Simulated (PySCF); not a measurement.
# C₂H₆Be: electronic structure in real space, part 3 of 3

For C₂H₆Be, the scripts below analyse its density (charges, bond critical points, surface potential), see where an electron leaves and enters and measure its response to a uniform field.

PySCF 2.14.0; Gaussian basis, gas phase. The steps go on from the part before.

**6. Response to an electric field (PBE0/def2-tzvp)**

Contents of input.py:

```python
import numpy as np
from pyscf import gto, scf, dft
from pyscf.scf import atom_ks, atom_hf
from scipy.linalg import block_diag

def solve(mol, dm0=None, hcore=None):
    mf = (dft.UKS if mol.spin else dft.RKS)(mol, xc='pbe0')
    mf.grids.level = 3
    mf = mf.density_fit(auxbasis='def2-universal-jkfit')
    mf.conv_tol, mf.max_cycle = 1e-8, 80
    if hcore is not None:
        mf.get_hcore = lambda *args: hcore
    mf.kernel(dm0)
    if not mf.converged:
        mf = mf.newton().run(mf.mo_coeff, mf.mo_occ, max_cycle=30)
    assert mf.converged, 'SCF not converged'
    return mf

mol = gto.M(atom='''
C      1.72495    -0.00023     0.00001
Be     0.00001     0.00076     0.00001
C     -1.72496    -0.00023     0.00001
H      2.17007     0.75786     0.64551
H      2.17007    -0.93806     0.33356
H      2.17007     0.18006    -0.97917
H     -2.17008     0.46838    -0.87851
H     -2.17007     0.52654     0.84488
H     -2.17008    -0.99504     0.03356
''', basis='def2-tzvp', charge=0, spin=0, verbose=4)
field = np.array([0.004, 0.0, 0.0])  # atomic units
mol.set_common_orig(mol.atom_charges() @ mol.atom_coords() / mol.atom_charges().sum())
mf = solve(mol)
out = dict(dm0=mf.make_rdm1(), d0=mf.dip_moment(unit='AU'), e0=mf.e_tot)
for name, sign in (('p', 1), ('m', -1)):
    h = mf.get_hcore() + sign * np.einsum('x,xij->ij', field, mol.intor('int1e_r'))
    mi = solve(mol, mf.make_rdm1(), h)
    out.update({'dm' + name: mi.make_rdm1(), 'd' + name: mi.dip_moment(unit='AU'), 'e' + name: mi.e_tot})
# spherically averaged free atoms, for the promolecule
atm = atom_ks.get_atm_nrks(mol, xc='pbe0')
pro = block_diag(*[(atm[a[0]][2] * atm[a[0]][3]) @ atm[a[0]][2].T for a in mol._atom])
np.savez('result.npz', pro=pro, **out)
```

Started as:

```bash
> OMP_NUM_THREADS=1 python input.py
```

The program printed:

```text
[ENV] PYSCF_TMPDIR <dir>
[ENV] PYSCF_MAX_MEMORY 2200
[INPUT] verbose = 4
[INPUT] num. atoms = 9
[INPUT] num. electrons = 22
[INPUT] charge = 0
[INPUT] spin (= nelec alpha-beta = 2S) = 0
[INPUT] symmetry False subgroup None
[INPUT] Mole.unit = angstrom
[INPUT] Symbol           X                Y                Z      unit          X                Y                Z       unit  Magmom
[INPUT]  1 C      1.724950000000  -0.000230000000   0.000010000000 AA    3.259683078569  -0.000434637009   0.000018897261 Bohr   0.0
[INPUT]  2 Be     0.000010000000   0.000760000000   0.000010000000 AA    0.000018897261   0.001436191855   0.000018897261 Bohr   0.0
[INPUT]  3 C     -1.724960000000  -0.000230000000   0.000010000000 AA   -3.259701975830  -0.000434637009   0.000018897261 Bohr   0.0
[INPUT]  4 H      2.170070000000   0.757860000000   0.645510000000 AA    4.100837971135   1.432147840763   1.219837110668 Bohr   0.0
[INPUT]  5 H      2.170070000000  -0.938060000000   0.333560000000 AA    4.100837971135  -1.772676488410   0.630337046110 Bohr   0.0
[INPUT]  6 H      2.170070000000   0.180060000000  -0.979170000000 AA    4.100837971135   0.340264085989  -1.850363129390 Bohr   0.0
[INPUT]  7 H     -2.170080000000   0.468380000000  -0.878510000000 AA   -4.100856868396   0.885109922224  -1.660143297692 Bohr   0.0
[INPUT]  8 H     -2.170070000000   0.526540000000   0.844880000000 AA   -4.100837971135   0.995016393628   1.596591808123 Bohr   0.0
[INPUT]  9 H     -2.170080000000  -0.995040000000   0.033560000000 AA   -4.100856868396  -1.880353082987   0.063419208740 Bohr   0.0

nuclear repulsion = 50.660922800622
number of shells = 55
number of NR pGTOs = 168
number of NR cGTOs = 117
basis = def2-tzvp
ecp = {}

******** <class 'pyscf.df.df_jk.DFRKS'> ********
method = DFRKS
initial guess = minao
damping factor = 0
level_shift factor = 0
DIIS = <class 'pyscf.scf.diis.CDIIS'>
diis_start_cycle = 1
diis_space = 8
diis_damp = 0
SCF conv_tol = 1e-08
SCF conv_tol_grad = None
SCF max_cycles = 80
direct_scf = False
XC library pyscf.dft.libxc version 7.0.0
    S. Lehtola, C. Steigemann, M. J.T. Oliveira, and M. A.L. Marques.,  SoftwareX 7, 1–5 (2018)
XC functionals = pbe0
    C. Adamo and V. Barone.,  J. Chem. Phys. 110, 6158 (1999)
    M. Ernzerhof and G. E. Scuseria.,  J. Chem. Phys. 110, 5029 (1999)
radial grids:
    Treutler-Ahlrichs [JCP 102, 346 (1995); DOI:10.1063/1.469408] (M4) radial grids

becke partition: Becke, JCP 88, 2547 (1988); DOI:10.1063/1.454033
pruning grids: <function nwchem_prune at 0x74124d187600>
grids dens level: 3
symmetrized grids: False
atomic radii adjust function: <function treutler_atomic_radii_adjust at 0x74124d187ba0>
small_rho_cutoff = 0
Set gradient conv threshold to 0.0001
Initial guess from minao.
tot grids = 100808
******** <class 'pyscf.df.df.DF'> ********
auxbasis = def2-universal-jkfit
init E= -94.3442268224414
  HOMO = -0.363217938043539  LUMO = -0.0394747226414439  gap/eV = 8.80950
cycle= 1 E= -94.4054388816396  delta_E= -0.0612  |g|= 0.496  |ddm|= 2.09
  HOMO = -0.216910560970321  LUMO = 0.0190693769600259  gap/eV = 6.42134
cycle= 2 E= -94.3887604161268  delta_E= 0.0167  |g|= 0.551  |ddm|= 0.754
  HOMO = -0.299607823231854  LUMO = 0.00320703430051411  gap/eV = 8.24001
cycle= 3 E= -94.4695096013874  delta_E= -0.0807  |g|= 0.00914  |ddm|= 0.381
  HOMO = -0.298704935428251  LUMO = 0.00367763516206843  gap/eV = 8.22825
cycle= 4 E= -94.4695372180287  delta_E= -2.76e-05  |g|= 0.00105  |ddm|= 0.0134
  HOMO = -0.298701422958075  LUMO = 0.00369203890064895  gap/eV = 8.22855
cycle= 5 E= -94.4695375756625  delta_E= -3.58e-07  |g|= 0.000494  |ddm|= 0.0019
  HOMO = -0.298778476859557  LUMO = 0.00367057606749199  gap/eV = 8.23006
cycle= 6 E= -94.4695376558509  delta_E= -8.02e-08  |g|= 5.17e-05  |ddm|= 0.00055
  HOMO = -0.298762273743218  LUMO = 0.00367653124527756  gap/eV = 8.22978
cycle= 7 E= -94.4695376568083  delta_E= -9.57e-10  |g|= 4.28e-06  |ddm|= 6.37e-05
  HOMO = -0.298763267861116  LUMO = 0.00367626530275267  gap/eV = 8.22980
Extra cycle  E= -94.4695376568135  delta_E= -5.23e-12  |g|= 2.55e-06  |ddm|= 1.14e-05
converged SCF energy = -94.4695376568135
Dipole moment(X, Y, Z, A.U.):  0.00003,  0.00128,  0.00001

******** <class 'pyscf.df.df_jk.DFRKS'> ********
method = DFRKS
initial guess = minao
damping factor = 0
level_shift factor = 0
DIIS = <class 'pyscf.scf.diis.CDIIS'>
diis_start_cycle = 1
diis_space = 8
diis_damp = 0
SCF conv_tol = 1e-08
SCF conv_tol_grad = None
SCF max_cycles = 80
direct_scf = False
XC library pyscf.dft.libxc version 7.0.0
    S. Lehtola, C. Steigemann, M. J.T. Oliveira, and M. A.L. Marques.,  SoftwareX 7, 1–5 (2018)
XC functionals = pbe0
    C. Adamo and V. Barone.,  J. Chem. Phys. 110, 6158 (1999)
    M. Ernzerhof and G. E. Scuseria.,  J. Chem. Phys. 110, 5029 (1999)
radial grids:
    Treutler-Ahlrichs [JCP 102, 346 (1995); DOI:10.1063/1.469408] (M4) radial grids

becke partition: Becke, JCP 88, 2547 (1988); DOI:10.1063/1.454033
pruning grids: <function nwchem_prune at 0x74124d187600>
grids dens level: 3
symmetrized grids: False
atomic radii adjust function: <function treutler_atomic_radii_adjust at 0x74124d187ba0>
small_rho_cutoff = 0
Overwritten attributes  get_hcore  of <class 'pyscf.df.df_jk.DFRKS'>
Set gradient conv threshold to 0.0001
tot grids = 100808
******** <class 'pyscf.df.df.DF'> ********
auxbasis = def2-universal-jkfit
init E= -94.4695377715044
  HOMO = -0.295761116460058  LUMO = 0.0015442244619539  gap/eV = 8.09009
cycle= 1 E= -94.4698946484373  delta_E= -0.000357  |g|= 0.00893  |ddm|= 0.0849
  HOMO = -0.296914808002619  LUMO = 0.00206553474084004  gap/eV = 8.13567
cycle= 2 E= -94.4699157010286  delta_E= -2.11e-05  |g|= 0.00474  |ddm|= 0.0119
  HOMO = -0.296674190766693  LUMO = 0.00198522740895157  gap/eV = 8.12694
cycle= 3 E= -94.4699219362063  delta_E= -6.24e-06  |g|= 0.000861  |ddm|= 0.00361
  HOMO = -0.296772891675813  LUMO = 0.00198391235177908  gap/eV = 8.12959
cycle= 4 E= -94.4699220894085  delta_E= -1.53e-07  |g|= 0.000373  |ddm|= 0.000798
  HOMO = -0.29674232081962  LUMO = 0.0019846293037169  gap/eV = 8.12877
cycle= 5 E= -94.4699221263436  delta_E= -3.69e-08  |g|= 1.82e-05  |ddm|= 0.000266
  HOMO = -0.296744204366826  LUMO = 0.00198520439891325  gap/eV = 8.12884
cycle= 6 E= -94.4699221264331  delta_E= -8.95e-11  |g|= 9.5e-06  |ddm|= 2.82e-05
  HOMO = -0.296745784508747  LUMO = 0.00198491080410079  gap/eV = 8.12888
Extra cycle  E= -94.4699221264295  delta_E= 3.52e-12  |g|= 1.04e-05  |ddm|= 1.27e-05
converged SCF energy = -94.4699221264295
Dipole moment(X, Y, Z, A.U.):  0.19226,  0.00128,  0.00001

******** <class 'pyscf.df.df_jk.DFRKS'> ********
method = DFRKS
initial guess = minao
damping factor = 0
level_shift factor = 0
DIIS = <class 'pyscf.scf.diis.CDIIS'>
diis_start_cycle = 1
diis_space = 8
diis_damp = 0
SCF conv_tol = 1e-08
SCF conv_tol_grad = None
SCF max_cycles = 80
direct_scf = False
XC library pyscf.dft.libxc version 7.0.0
    S. Lehtola, C. Steigemann, M. J.T. Oliveira, and M. A.L. Marques.,  SoftwareX 7, 1–5 (2018)
XC functionals = pbe0
    C. Adamo and V. Barone.,  J. Chem. Phys. 110, 6158 (1999)
    M. Ernzerhof and G. E. Scuseria.,  J. Chem. Phys. 110, 5029 (1999)
radial grids:
    Treutler-Ahlrichs [JCP 102, 346 (1995); DOI:10.1063/1.469408] (M4) radial grids

becke partition: Becke, JCP 88, 2547 (1988); DOI:10.1063/1.454033
pruning grids: <function nwchem_prune at 0x74124d187600>
grids dens level: 3
symmetrized grids: False
atomic radii adjust function: <function treutler_atomic_radii_adjust at 0x74124d187ba0>
small_rho_cutoff = 0
Set gradient conv threshold to 0.0001
tot grids = 100808
******** <class 'pyscf.df.df.DF'> ********
auxbasis = def2-universal-jkfit
init E= -94.4695375421222
  HOMO = -0.295758810160779  LUMO = 0.00154300576504518  gap/eV = 8.08999
cycle= 1 E= -94.4698944195933  delta_E= -0.000357  |g|= 0.00893  |ddm|= 0.0849
  HOMO = -0.296912624402315  LUMO = 0.00206449361516547  gap/eV = 8.13558
cycle= 2 E= -94.4699154730037  delta_E= -2.11e-05  |g|= 0.00474  |ddm|= 0.0119
  HOMO = -0.296672074220751  LUMO = 0.00198419329101718  gap/eV = 8.12685
cycle= 3 E= -94.4699217062834  delta_E= -6.23e-06  |g|= 0.00086  |ddm|= 0.0036
  HOMO = -0.296770803805133  LUMO = 0.0019828645729163  gap/eV = 8.12950
cycle= 4 E= -94.4699218589636  delta_E= -1.53e-07  |g|= 0.000373  |ddm|= 0.000798
  HOMO = -0.296740188594088  LUMO = 0.00198358618057171  gap/eV = 8.12869
cycle= 5 E= -94.4699218959216  delta_E= -3.7e-08  |g|= 1.82e-05  |ddm|= 0.000266
  HOMO = -0.296742072973474  LUMO = 0.00198416194836248  gap/eV = 8.12875
cycle= 6 E= -94.469921896011  delta_E= -8.94e-11  |g|= 9.51e-06  |ddm|= 2.82e-05
  HOMO = -0.296743653811211  LUMO = 0.00198386788532368  gap/eV = 8.12879
Extra cycle  E= -94.4699218960073  delta_E= 3.69e-12  |g|= 1.04e-05  |ddm|= 1.27e-05
converged SCF energy = -94.4699218960073
Dipole moment(X, Y, Z, A.U.): -0.19220,  0.00128,  0.00001
Spherically averaged atomic KS for {'C', 'H', 'Be'}

******** <class 'pyscf.scf.atom_ks.AtomSphAverageRKS'> ********
method = AtomSphAverageRKS
initial guess = vsap
damping factor = 0
level_shift factor = 0
diis_start_cycle = 1
diis_space = 12
SCF conv_tol = 1e-09
SCF conv_tol_grad = None
SCF max_cycles = 50
direct_scf = True
direct_scf_tol = 1e-13
XC library pyscf.dft.libxc version 7.0.0
    S. Lehtola, C. Steigemann, M. J.T. Oliveira, and M. A.L. Marques.,  SoftwareX 7, 1–5 (2018)
XC functionals = pbe0
    C. Adamo and V. Barone.,  J. Chem. Phys. 110, 6158 (1999)
    M. Ernzerhof and G. E. Scuseria.,  J. Chem. Phys. 110, 5029 (1999)
radial grids:
    Treutler-Ahlrichs [JCP 102, 346 (1995); DOI:10.1063/1.469408] (M4) radial grids

becke partition: Becke, JCP 88, 2547 (1988); DOI:10.1063/1.454033
pruning grids: <function nwchem_prune at 0x74124d187600>
grids dens level: 3
symmetrized grids: False
atomic radii adjust function: <function treutler_atomic_radii_adjust at 0x74124d187ba0>
User specified grid scheme (100, 434)
small_rho_cutoff = 0
Set gradient conv threshold to 3.16228e-05
tot grids = 24752
init E= 13.0266372753268
cycle= 1 E= 12.9964942743655  delta_E= -0.0301  |g|=    0  |ddm|= 0.594
cycle= 2 E= 12.9882903461914  delta_E= -0.0082  |g|=    0  |ddm|= 0.287
cycle= 3 E= 12.9821477123337  delta_E= -0.00614  |g|=    0  |ddm|= 0.145
cycle= 4 E= 12.9818964352847  delta_E= -0.000251  |g|=    0  |ddm|= 0.0495
cycle= 5 E= 12.9817201995927  delta_E= -0.000176  |g|=    0  |ddm|= 0.0248
cycle= 6 E= 12.9817126245242  delta_E= -7.58e-06  |g|=    0  |ddm|= 0.00856
cycle= 7 E= 12.9817073766915  delta_E= -5.25e-06  |g|=    0  |ddm|= 0.00428
cycle= 8 E= 12.9817071486324  delta_E= -2.28e-07  |g|=    0  |ddm|= 0.00148
cycle= 9 E= 12.9817069909789  delta_E= -1.58e-07  |g|=    0  |ddm|= 0.000742
cycle= 10 E= 12.9817069841141  delta_E= -6.86e-09  |g|=    0  |ddm|= 0.000257
cycle= 11 E= 12.9817069793703  delta_E= -4.74e-09  |g|=    0  |ddm|= 0.000129
cycle= 12 E= 12.9817069790745  delta_E= -2.96e-10  |g|=    0  |ddm|= 1.56e-05
Extra cycle  E= 12.9817069790375  delta_E= -3.7e-11  |g|=    0  |ddm|= 1.89e-05
Atomic HF for atom  C  converged. SCF energy = 12.9817069790375

******** <class 'pyscf.scf.atom_ks.AtomSphAverageRKS'> ********
method = AtomSphAverageRKS
initial guess = vsap
damping factor = 0
level_shift factor = 0
diis_start_cycle = 1
diis_space = 12
SCF conv_tol = 1e-09
SCF conv_tol_grad = None
SCF max_cycles = 50
direct_scf = True
direct_scf_tol = 1e-13
XC library pyscf.dft.libxc version 7.0.0
    S. Lehtola, C. Steigemann, M. J.T. Oliveira, and M. A.L. Marques.,  SoftwareX 7, 1–5 (2018)
XC functionals = pbe0
    C. Adamo and V. Barone.,  J. Chem. Phys. 110, 6158 (1999)
    M. Ernzerhof and G. E. Scuseria.,  J. Chem. Phys. 110, 5029 (1999)
radial grids:
    Treutler-Ahlrichs [JCP 102, 346 (1995); DOI:10.1063/1.469408] (M4) radial grids

becke partition: Becke, JCP 88, 2547 (1988); DOI:10.1063/1.454033
pruning grids: <function nwchem_prune at 0x74124d187600>
grids dens level: 3
symmetrized grids: False
atomic radii adjust function: <function treutler_atomic_radii_adjust at 0x74124d187ba0>
User specified grid scheme (100, 434)
small_rho_cutoff = 0
Set gradient conv threshold to 3.16228e-05
tot grids = 24240
init E= 36.0291748580034
cycle= 1 E= 36.025482911116  delta_E= -0.00369  |g|=    0  |ddm|= 0.183
cycle= 2 E= 36.025430632103  delta_E= -5.23e-05  |g|=    0  |ddm|= 0.033
cycle= 3 E= 36.0254298556059  delta_E= -7.76e-07  |g|=    0  |ddm|= 0.00274
cycle= 4 E= 36.0254298440406  delta_E= -1.16e-08  |g|=    0  |ddm|= 0.000541
cycle= 5 E= 36.025429843868  delta_E= -1.73e-10  |g|=    0  |ddm|= 4.44e-05
Extra cycle  E= 36.0254298438654  delta_E= -2.58e-12  |g|=    0  |ddm|= 8.77e-06
Atomic HF for atom  Be  converged. SCF energy = 36.0254298438654

******** <class 'pyscf.scf.atom_ks.AtomSphAverageRKS'> ********
method = AtomSphAverageRKS
initial guess = vsap
damping factor = 0
level_shift factor = 0
diis_start_cycle = 1
diis_space = 12
SCF conv_tol = 1e-09
SCF conv_tol_grad = None
SCF max_cycles = 50
direct_scf = True
direct_scf_tol = 1e-13
XC library pyscf.dft.libxc version 7.0.0
    S. Lehtola, C. Steigemann, M. J.T. Oliveira, and M. A.L. Marques.,  SoftwareX 7, 1–5 (2018)
XC functionals = pbe0
    C. Adamo and V. Barone.,  J. Chem. Phys. 110, 6158 (1999)
    M. Ernzerhof and G. E. Scuseria.,  J. Chem. Phys. 110, 5029 (1999)
radial grids:
    Treutler-Ahlrichs [JCP 102, 346 (1995); DOI:10.1063/1.469408] (M4) radial grids

becke partition: Becke, JCP 88, 2547 (1988); DOI:10.1063/1.454033
pruning grids: <function nwchem_prune at 0x74124d187600>
grids dens level: 3
symmetrized grids: False
atomic radii adjust function: <function treutler_atomic_radii_adjust at 0x74124d187ba0>
User specified grid scheme (100, 434)
small_rho_cutoff = 0
Set gradient conv threshold to 3.16228e-05
tot grids = 26240
init E= 50.2361997988755
cycle= 1 E= 50.2255246296274  delta_E= -0.0107  |g|=    0  |ddm|= 0.281
cycle= 2 E= 50.2254666326189  delta_E= -5.8e-05  |g|=    0  |ddm|= 0.0157
cycle= 3 E= 50.2254661908712  delta_E= -4.42e-07  |g|=    0  |ddm|= 0.00174
cycle= 4 E= 50.2254661875997  delta_E= -3.27e-09  |g|=    0  |ddm|= 0.000124
cycle= 5 E= 50.2254661875803  delta_E= -1.94e-11  |g|=    0  |ddm|= 6.32e-06
Extra cycle  E= 50.2254661875752  delta_E= -5.07e-12  |g|=    0  |ddm|= 5.82e-06
Atomic HF for atom  H  converged. SCF energy = 50.2254661875752
```

Run time: 6.6 s. Hardware: 1 thread of AMD EPYC 9R45 (Zen 5), shared host; peak memory 0.49 GiB.

**7. What the saved matrices give**

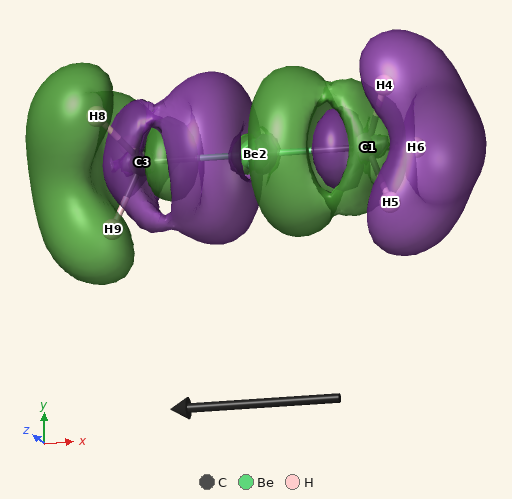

Change of the electron density in a uniform field of 0.21 V/Å along −x (arrow), surfaces at ±0.001 e/Å³ (purple: gain, green: loss).

*What dipole is induced, and what polarisability does it imply?*

The induced dipole is 0.49 D (along the field); α along this axis, from the fields in both directions, is 48 bohr³ (7.1 Å³).

**8. Summary of results**

What follows sums up all 3 parts.

| quantity | value |
| --- | --- |
| dipole moment (PBE0/def2-tzvp) | 0.00 D |
| HOMO, LUMO (PBE0/def2-tzvp) | -8.13, 0.10 eV |
| vertical ionisation energy (PBE0/def2-tzvp) | 10.40 eV |
| polarisability along the field (PBE0/def2-tzvp) | 48.1 bohr³ |

**Reading.** At PBE0/def2-tzvp: The highest Hirshfeld charge is on Be2 (+0.41 e), the lowest on C1 and C3 (−0.29 e). The ionisation energy from two SCF runs, 10.40 eV, lies 2.3 eV above −ε(HOMO) = 8.13 eV of the same level, PBE0/def2-tzvp, since self-interaction lifts this functional's HOMO. The geometry was not optimised at these levels.
